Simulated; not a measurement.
# BH8NSi2: a spread of methods and bases

How do the results and run time of BH8NSi2 respond when the settings are drawn wide?

Method: the settings change from run to run; program: unnamed code, Gaussian basis.

## 1. The geometry

The geometry comes from an earlier relaxation with PBE0-D4 in a triple-zeta def2 set; it is a stationary point, not always the lowest conformer.

12 atoms, charge 0, spin multiplicity 1.

Atoms are counted from 1 here; the program's logs count them from 0.

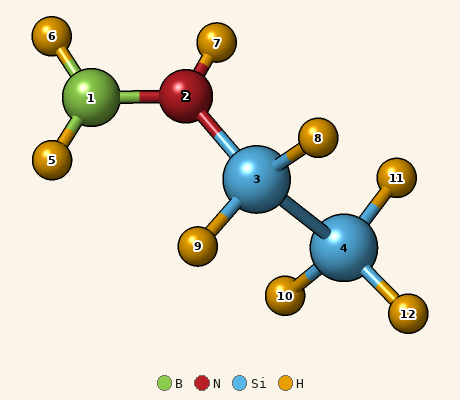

The geometry (boron green, nitrogen red, silicon blue, hydrogen amber); atoms are numbered from 1 in the order of the file.

## 2. PBE0/STO-3G

Options: a point charge of 1.00 e beside it, D3(BJ) with three-body dispersion.

in.yaml

```yaml
crystal:
  periodic: [false, false, false]
  atoms:
    - {symbol: B, position_ang: [-0.295418, 2.312926, 0.345853]}
    - {symbol: N, position_ang: [-0.357212, 0.981918, 0.771374]}
    - {symbol: Si, position_ang: [-0.792174, -0.410770, -0.196796]}
    - {symbol: Si, position_ang: [1.029502, -1.866013, -0.439380]}
    - {symbol: H, position_ang: [-0.582441, 2.573629, -0.787603]}
    - {symbol: H, position_ang: [0.042069, 3.164843, 1.117474]}
    - {symbol: H, position_ang: [-0.102298, 0.800614, 1.733023]}
    - {symbol: H, position_ang: [-1.910214, -1.146363, 0.459138]}
    - {symbol: H, position_ang: [-1.247838, 0.097614, -1.513680]}
    - {symbol: H, position_ang: [2.137297, -1.199639, -1.175472]}
    - {symbol: H, position_ang: [1.533593, -2.273751, 0.901795]}
    - {symbol: H, position_ang: [0.622136, -3.090107, -1.181726]}
basis:
  gaussian: {orbitals: STO-3G, point_charges: [{charge: 1.00, position_ang: [5.374, 0.011, -0.125]}]}
hamiltonian: {xc: {name: PBE0}, dispersion: d3bjatm}
output: {forces: true}
```

Started as:

```
$ dft run in.yaml --threads 4 --pin off --events-out ev --progress --plain --max-ram 10444MiB
```

The program printed, cut to the lines that bear on the results:

```text
Functional definition: PBE0
  name "PBE0"
  cite "Adamo & Barone, J. Chem. Phys. 110, 6158 (1999) doi:10.1063/1.478522"
  cite "Perdew, Burke & Ernzerhof, Phys. Rev. Lett. 77, 3865 (1996) doi:10.1103/PhysRevLett.77.3865"
  parent pbe
[...]
433 factors; integrals over basis functions are off by at most 4.0e-5 eV
[...]
mean field -17833.64355640 eV, -655.3743126198 hartree, gradient 3.9e-5 eV, S^2 0.000000; 0 other end points of the search recorded, 0 dependent functions left out
[...]
reference -17833.64357472 eV, -655.3743132931 hartree; 24, 24 occupied and 12, 12 virtual orbitals, 433 factors
Total energy: -17833.87163573 eV, -655.3826943807 hartree
Atom 0 at    -0.295418     2.312926     0.345853 Å, force    -0.150933     0.026597    -0.034309 eV/Å
Atom 1 at    -0.357212     0.981918     0.771374 Å, force     0.052930     1.527022    -1.310422 eV/Å
Atom 2 at    -0.792174    -0.410770    -0.196796 Å, force    -0.313612    -1.603658    -1.004796 eV/Å
Atom 3 at     1.029502    -1.866013    -0.439380 Å, force    -0.653539     0.172965     0.117528 eV/Å
Atom 4 at    -0.582441     2.573629    -0.787603 Å, force     0.262032    -0.165364     0.777994 eV/Å
Atom 5 at     0.042069     3.164843     1.117474 Å, force    -0.184407    -0.593279    -0.533830 eV/Å
Atom 6 at    -0.102298     0.800614     1.733023 Å, force     0.256560    -0.311550     1.457524 eV/Å
Atom 7 at    -1.910214    -1.146363     0.459138 Å, force     0.792076     0.542057    -0.386789 eV/Å
Atom 8 at    -1.247838     0.097614    -1.513680 Å, force     0.337901    -0.311650     0.873839 eV/Å
Atom 9 at     2.137297    -1.199639    -1.175472 Å, force    -0.610368    -0.514482     0.579423 eV/Å
Atom 10 at     1.533593    -2.273751     0.901795 Å, force    -0.188193     0.314175    -1.029345 eV/Å
Atom 11 at     0.622136    -3.090107    -1.181726 Å, force     0.419198     0.910376     0.516092 eV/Å
Dipole moment:    -0.143918    -0.462406     0.129476 e Å
```

Run time: 0.5 s. Hardware: 4 threads of Arm Neoverse V2, shared host.

Largest force 2.013 eV/Å, dipole 2.41 D.

## 3. wB97X-V/def2-SVP

This run has multiplicity 3, the search for lower states set to light.

in.yaml: that of step 2 with these lines changed.

```diff
@@ -16,4 +16,5 @@
 basis:
-  gaussian: {orbitals: STO-3G, point_charges: [{charge: 1.00, position_ang: [5.374, 0.011, -0.125]}]}
-hamiltonian: {xc: {name: PBE0}, dispersion: d3bjatm}
-output: {forces: true}
+  gaussian: {orbitals: def2-SVP}
+magnetization: {spin_polarized: true, initial_magnetization: 2}
+hamiltonian: {xc: {name: wB97X-V}}
+scf: {lower_state_search: light}
```

The command is unchanged.

The program printed, cut to the lines that bear on the results:

```text
Functional definition: wB97X-V
  name "wB97X-V"
  cite "Mardirossian & Head-Gordon, Phys. Chem. Chem. Phys. 16, 9904 (2014) doi:10.1039/C3CP54374A"
  cite "Becke, J. Chem. Phys. 107, 8554 (1997) doi:10.1063/1.475007"
  cite "Vydrov & Van Voorhis, J. Chem. Phys. 133, 244103 (2010) doi:10.1063/1.3521275"
[...]
      + integral(e_c_pw_opposite_spin*poly(b97_u_opposite, cos0, cos1)) + vv10(b, c)
1033 factors; integrals over basis functions are off by at most 1.1e-3 eV
379 factors; integrals over basis functions are off by at most 1.2e-5 eV
[...]
mean field -18036.78489505 eV, -662.8396191213 hartree, gradient 9.4e-6 eV, S^2 2.008493; 4 other end points of the search recorded, 0 dependent functions left out
reference -18036.78489355 eV, -662.8396190659 hartree; 25, 23 occupied and 79, 81 virtual orbitals, 1033 factors
Total energy: -18036.78489355 eV, -662.8396190659 hartree
```

Run time: 18 s. Hardware: 4 threads of Arm Neoverse V2, shared host; peak memory 0.46 GiB.

⟨S²⟩ 2.008.

## 4. PBE/ANO-RCC-VTZP

This run has unrestricted orbitals, a point charge of 1.00 e beside it, D3(BJ) dispersion.

in.yaml: that of step 3 with these lines changed.

```diff
@@ -16,5 +16,5 @@
 basis:
-  gaussian: {orbitals: def2-SVP}
-magnetization: {spin_polarized: true, initial_magnetization: 2}
-hamiltonian: {xc: {name: wB97X-V}}
-scf: {lower_state_search: light}
+  gaussian: {orbitals: ANO-RCC-VTZP, point_charges: [{charge: 1.00, position_ang: [4.971, 0.376, -0.736]}]}
+magnetization: {spin_polarized: true, initial_magnetization: 0}
+hamiltonian: {xc: {name: PBE}, dispersion: d3bj}
+output: {forces: true}
```

Launched as before.

The program printed, cut to the lines that bear on the results:

```text
Functional definition: PBE
  name "PBE"
  cite "Perdew, Burke & Ernzerhof, Phys. Rev. Lett. 77, 3865 (1996) doi:10.1103/PhysRevLett.77.3865"
  parent pbe
[...]
1663 factors; their error is unknown
[...]
mean field -18077.36110454 eV, -664.3307673166 hartree, gradient 8.9e-6 eV, S^2 0.000000; 0 other end points of the search recorded, 0 dependent functions left out
[...]
reference -18077.36117229 eV, -664.3307698061 hartree; 24, 24 occupied and 216, 216 virtual orbitals, 1663 factors
Total energy: -18077.61511571 eV, -664.3401020547 hartree
Relativity: scalar
Atom 0 at    -0.295418     2.312926     0.345853 Å, force    -0.063555     0.347736    -0.092740 eV/Å
Atom 1 at    -0.357212     0.981918     0.771374 Å, force     0.221992     0.011123     0.004577 eV/Å
Atom 2 at    -0.792174    -0.410770    -0.196796 Å, force    -0.310909    -0.112492    -0.163591 eV/Å
Atom 3 at     1.029502    -1.866013    -0.439380 Å, force    -0.549868    -0.194798     0.185297 eV/Å
Atom 4 at    -0.582441     2.573629    -0.787603 Å, force     0.006927    -0.008615    -0.105571 eV/Å
Atom 5 at     0.042069     3.164843     1.117474 Å, force     0.055953     0.044036     0.066988 eV/Å
Atom 6 at    -0.102298     0.800614     1.733023 Å, force     0.002254    -0.064360     0.371897 eV/Å
Atom 7 at    -1.910214    -1.146363     0.459138 Å, force     0.009450    -0.132599     0.049815 eV/Å
Atom 8 at    -1.247838     0.097614    -1.513680 Å, force     0.033516     0.032272    -0.134612 eV/Å
Atom 9 at     2.137297    -1.199639    -1.175472 Å, force     0.446488     0.218281    -0.146977 eV/Å
Atom 10 at     1.533593    -2.273751     0.901795 Å, force     0.184209     0.003381     0.103009 eV/Å
Atom 11 at     0.622136    -3.090107    -1.181726 Å, force     0.108583    -0.070125    -0.111240 eV/Å
Dipole moment:    -0.423633    -0.287533     0.231532 e Å
```

Run time: 9 s. Hardware: 4 threads of Arm Neoverse V2, shared host; peak memory 0.53 GiB.

Largest force 0.612 eV/Å, dipole 2.70 D, ⟨S²⟩ 0.000.

## 5. LC-wPBE/STO-3G

Options: unrestricted orbitals, atoms shaken by 0.08 Å.

in.yaml

```yaml
crystal:
  periodic: [false, false, false]
  atoms:
    - {symbol: B, position_ang: [-0.408053, 2.261097, 0.351519]}
    - {symbol: N, position_ang: [-0.478344, 0.982259, 0.742559]}
    - {symbol: Si, position_ang: [-0.701465, -0.261969, -0.134204]}
    - {symbol: Si, position_ang: [1.040585, -1.775259, -0.374591]}
    - {symbol: H, position_ang: [-0.699441, 2.498368, -0.856308]}
    - {symbol: H, position_ang: [0.053700, 3.216702, 1.025517]}
    - {symbol: H, position_ang: [-0.132243, 0.802211, 1.552215]}
    - {symbol: H, position_ang: [-1.852292, -1.115025, 0.490487]}
    - {symbol: H, position_ang: [-1.132353, 0.103236, -1.527771]}
    - {symbol: H, position_ang: [2.114193, -1.087564, -1.092111]}
    - {symbol: H, position_ang: [1.519791, -2.273785, 0.830135]}
    - {symbol: H, position_ang: [0.452077, -2.944852, -1.183601]}
basis:
  gaussian: {orbitals: STO-3G}
magnetization: {spin_polarized: true, initial_magnetization: 0}
hamiltonian: {xc: {name: LC-wPBE}}
```

The command is unchanged.

The program printed, cut to the lines that bear on the results:

```text
Functional definition: LC-wPBE
  name "LC-wPBE"
  cite "Vydrov & Scuseria, J. Chem. Phys. 125, 234109 (2006) doi:10.1063/1.2409292"
  cite "Heyd & Scuseria, J. Chem. Phys. 120, 7274 (2004) doi:10.1063/1.1668634"
  cite "Ernzerhof & Perdew, J. Chem. Phys. 109, 3313 (1998) doi:10.1063/1.476928"
  cite "Perdew, Burke & Ernzerhof, Phys. Rev. Lett. 77, 3865 (1996) doi:10.1103/PhysRevLett.77.3865"
  parent pbe
[...]
436 factors; integrals over basis functions are off by at most 4.9e-5 eV
215 factors; integrals over basis functions are off by at most 7.1e-6 eV
[...]
mean field -17832.95984763 eV, -655.3491867860 hartree, gradient 1.9e-5 eV, S^2 0.000000; 0 other end points of the search recorded, 0 dependent functions left out
reference -17832.95984763 eV, -655.3491867862 hartree; 24, 24 occupied and 12, 12 virtual orbitals, 436 factors
Total energy: -17832.95984763 eV, -655.3491867862 hartree
```

Wall time 0.75 s (4 threads of Arm Neoverse V2, shared host).

⟨S²⟩ 0.000.

## 6. PBE0-DH/def2-SVPD

Set apart from the defaults: multiplicity 3, a point charge of 0.50 e beside it, high accuracy.

in.yaml

```yaml
crystal:
  periodic: [false, false, false]
  atoms:
    - {symbol: B, position_ang: [-0.295418, 2.312926, 0.345853]}
    - {symbol: N, position_ang: [-0.357212, 0.981918, 0.771374]}
    - {symbol: Si, position_ang: [-0.792174, -0.410770, -0.196796]}
    - {symbol: Si, position_ang: [1.029502, -1.866013, -0.439380]}
    - {symbol: H, position_ang: [-0.582441, 2.573629, -0.787603]}
    - {symbol: H, position_ang: [0.042069, 3.164843, 1.117474]}
    - {symbol: H, position_ang: [-0.102298, 0.800614, 1.733023]}
    - {symbol: H, position_ang: [-1.910214, -1.146363, 0.459138]}
    - {symbol: H, position_ang: [-1.247838, 0.097614, -1.513680]}
    - {symbol: H, position_ang: [2.137297, -1.199639, -1.175472]}
    - {symbol: H, position_ang: [1.533593, -2.273751, 0.901795]}
    - {symbol: H, position_ang: [0.622136, -3.090107, -1.181726]}
basis:
  gaussian: {orbitals: def2-SVPD, point_charges: [{charge: 0.50, position_ang: [7.118, 0.714, 0.227]}]}
magnetization: {spin_polarized: true, initial_magnetization: 2}
hamiltonian: {xc: {name: PBE0-DH}}
accuracy: high
output: {forces: true}
```

Same command.

The program printed, cut to the lines that bear on the results:

```text
Functional definition: PBE0-DH
  name "PBE0-DH"
  cite "Brémond & Adamo, J. Chem. Phys. 135, 024106 (2011) doi:10.1063/1.3604569"
  cite "Perdew, Burke & Ernzerhof, Phys. Rev. Lett. 77, 3865 (1996) doi:10.1103/PhysRevLett.77.3865"
[...]
3104 factors; integrals over basis functions are off by at most 3.6e-9 eV
[...]
mean field -18027.77604515 eV, -662.5085499939 hartree, gradient 5.6e-8 eV, S^2 2.014862; 6 other end points of the search recorded, 0 dependent functions left out
12 core orbitals not correlated: weight in the atoms' cores, before any rotation towards them, 1.000 or more for the frozen orbitals, at most 0.000 for the correlated occupied ones
reference -18027.77604818 eV, -662.5085501051 hartree; 13, 11 occupied and 127, 129 virtual orbitals, 3104 factors
second order -15.52280240 eV of doubles, -0.00000000 eV of singles
[...]
Atom 2 at    -0.792174    -0.410770    -0.196796 Å, force    -0.740216    -0.159498    -0.873440 eV/Å
Atom 3 at     1.029502    -1.866013    -0.439380 Å, force     0.586192    -0.188350     0.077941 eV/Å
Atom 4 at    -0.582441     2.573629    -0.787603 Å, force     0.026601    -0.205822    -0.188645 eV/Å
Atom 5 at     0.042069     3.164843     1.117474 Å, force    -0.034719    -0.068063     0.239069 eV/Å
Atom 6 at    -0.102298     0.800614     1.733023 Å, force     0.111561    -0.097873     0.331411 eV/Å
Atom 7 at    -1.910214    -1.146363     0.459138 Å, force     0.149075     0.008280     0.254105 eV/Å
Atom 8 at    -1.247838     0.097614    -1.513680 Å, force     0.058357    -0.011898     0.091267 eV/Å
Atom 9 at     2.137297    -1.199639    -1.175472 Å, force    -0.083328     0.068722     0.012150 eV/Å
Atom 10 at     1.533593    -2.273751     0.901795 Å, force    -0.079080     0.043937     0.019792 eV/Å
Atom 11 at     0.622136    -3.090107    -1.181726 Å, force    -0.162530     0.104567     0.000622 eV/Å
Dipole moment:    -0.086227    -1.400086     0.221467 e Å
```

Wall time 66 s (4 threads of Arm Neoverse V2, shared host); peak memory 1.2 GiB.

Largest force 7.102 eV/Å, dipole 6.82 D, ⟨S²⟩ 2.015.

[end of part 1 of 2]
